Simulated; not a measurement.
# SiBr+ (singlet): trial inputs and their diagnosis

2 inputs are run for SiBr+ (singlet) as typed; the log has to tell whether the result can be used and what must change.

Computed with an electronic-structure code, Gaussian basis. Level: the settings change from run to run.

11 further runs of the same task are left out: 2 for a known fault of the program, 3 that didn't finish, 6 set aside as unsound or not needed. Runs told in other sessions of the task aren't counted.

## Step 1: What is computed

The geometry is a PBE0/def2-TZVP stationary point (not a proven minimum) of the parent state, kept for this charge and spin. No spin-orbit coupling is included. The filled d shell of Br may be among the frozen orbitals whatever the setting's name suggests.

2 atoms, charge 1, spin multiplicity 1.

Atoms are counted from 1 here; the program's logs count them from 0.

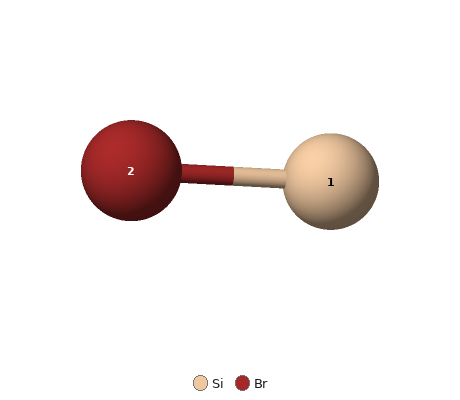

The geometry (silicon light orange, bromine red); atoms are numbered from 1 in the order of the file.

## Step 2: Try 1

Contents of in.yaml:

```yaml
crystal:
  periodic: [false, false, false]
  atoms:
    - {symbol: Si, position_ang: [0.000000, 0.000000, 0.000000]}
    - {symbol: Br, position_ang: [0.000000, 0.000000, 2.143900]}
basis:
  gaussian: {orbitals: STO-3G}
total_charge: 1
correlation: {method: sc_nevpt2, electrons: outside_noble_gas, active_space: {window: {electrons: 2, orbitals: 2}, states: [{multiplicity: 1, irrep: Sigma, weights: [1]}]}}
```

On the command line:

```
dft run in.yaml --threads 1 --pin off --events-out ev --progress --plain --max-ram 2393MiB
```

Standard output:

```text
Functional definition: HF
  name "HF"
  cite "Fock, Z. Phys. 61, 126 (1930) doi:10.1007/BF01340294"
  parent pbe
  exchange = exact_x
  correlation = 0
358 factors; integrals over basis functions are off by at most 4.0e-8 eV
mean field evaluation 1: about -77007.6148 eV, gradient 1.9e1 eV
mean field evaluation 2: about -77007.6215 eV, gradient 1.9e1 eV
mean field evaluation 4: about -77010.4820 eV, gradient 1.0e0 eV
mean field evaluation 8: about -77010.4925 eV, gradient 9.1e-3 eV
mean field -77010.49253643 eV, -2830.0834011272 hartree, gradient 3.2e-6 eV, S^2 0.000000; 0 other end points of the search recorded, 0 dependent functions left out
reference -77010.49253643 eV, -2830.0834011272 hartree; 24, 24 occupied and 3, 3 virtual orbitals, 358 factors
Error: the irrep Sigma is not accepted for these orbitals, which take A1, B1, B2, A2, or 1 to 4
```

Run time: 0.18 s. Hardware: 1 thread of Arm Neoverse V1, shared host.

Diagnosis: The run stopped with an error. The symmetry label isn't among those of the (sub)group in which the program labels its orbitals. To mend it, name an irrep that the log lists.

## Step 3: Try 2

Contents of in.yaml:

```yaml
crystal:
  periodic: [false, false, false]
  atoms:
    - {symbol: Si, position_ang: [0.050000, 0.050000, 2.443900]}
    - {symbol: Br, position_ang: [0.000000, 0.000000, 2.143900]}
basis:
  gaussian: {orbitals: cc-pVDZ}
total_charge: 1
correlation: {method: fic_mrcisd_q, electrons: outside_noble_gas, active_space: {window: {electrons: 6, orbitals: 6}}}
```

Same command.

Standard output (excerpt; [...] marks lines left out):

```text
Functional definition: HF
  name "HF"
  cite "Fock, Z. Phys. 61, 126 (1930) doi:10.1007/BF01340294"
  parent pbe
[...]
520 factors; integrals over basis functions are off by at most 1.8e-5 eV
[...]
a density is far from that of the atoms, so the factors are made again for it
596 factors; integrals over basis functions are off by at most 3.6e-6 eV
[...]
mean field -73803.66552269 eV, -2712.2346820374 hartree, gradient 1.2e-6 eV, S^2 0.000000; 10 other end points of the search recorded, 0 dependent functions left out; unrestricted orbitals would lower it
reference -73803.66552269 eV, -2712.2346820374 hartree; 24, 24 occupied and 21, 21 virtual orbitals, 596 factors
state -73804.90349774 eV, -2712.2801767817 hartree
contracted CI cycle   1: correlation 0.00000000 eV, 0.0000000000 hartree, residual 1.21e1 eV
[...]
contracted CI cycle   4: correlation -1.81863885 eV, -0.0668337450 hartree, residual 2.49e-1 eV
contracted CI cycle   5: correlation -1.82080187 eV, -0.0669132344 hartree, residual 1.62e-1 eV
contracted CI cycle   6: correlation -1.82246863 eV, -0.0669744869 hartree, residual 1.83e-1 eV
contracted CI cycle   7: correlation -1.82387519 eV, -0.0670261769 hartree, residual 1.30e-1 eV
contracted CI cycle   8: correlation -1.82445808 eV, -0.0670475978 hartree, residual 7.64e-2 eV
contracted CI cycle   9: correlation -1.82462955 eV, -0.0670538991 hartree, residual 3.38e-2 eV
contracted CI cycle  10: correlation -1.82465493 eV, -0.0670548320 hartree, residual 1.14e-2 eV
contracted CI cycle  11: correlation -1.82465776 eV, -0.0670549359 hartree, residual 3.78e-3 eV
contracted CI cycle  12: correlation -1.82465807 eV, -0.0670549472 hartree, residual 1.43e-3 eV
state -73804.90349774 eV, -2712.2801767817 hartree; corrected -73806.79455454 eV, -2712.3496718372 hartree
Total energy: -73806.79455454 eV, -2712.3496718372 hartree
```

It took 11 s on 1 thread of Arm Neoverse V1, shared host.

Diagnosis: The run converged, which proves nothing about the input. One atom lies on top of another. The shortest distance is 0.31 Å, against 2.14 Å in the geometry of step 1. Its energy belongs to another geometry. To mend it, restore its position.

## Step 4: Summary

```tsv
try	level	ended	cause	time
1	NEVPT2(2,2)/STO-3G	stopped by an error	the symmetry label isn't among those of the (sub)group in which the program labels its orbitals	0.18 s
2	MRCISD+Q(6,6)/cc-pVDZ	converged	one atom lies on top of another	11 s
```

1 stopped by an error, 1 converged. The input that converges on a wrong geometry or spin is the dangerous one: no error points at it, so geometry and ⟨S²⟩ have to be checked.
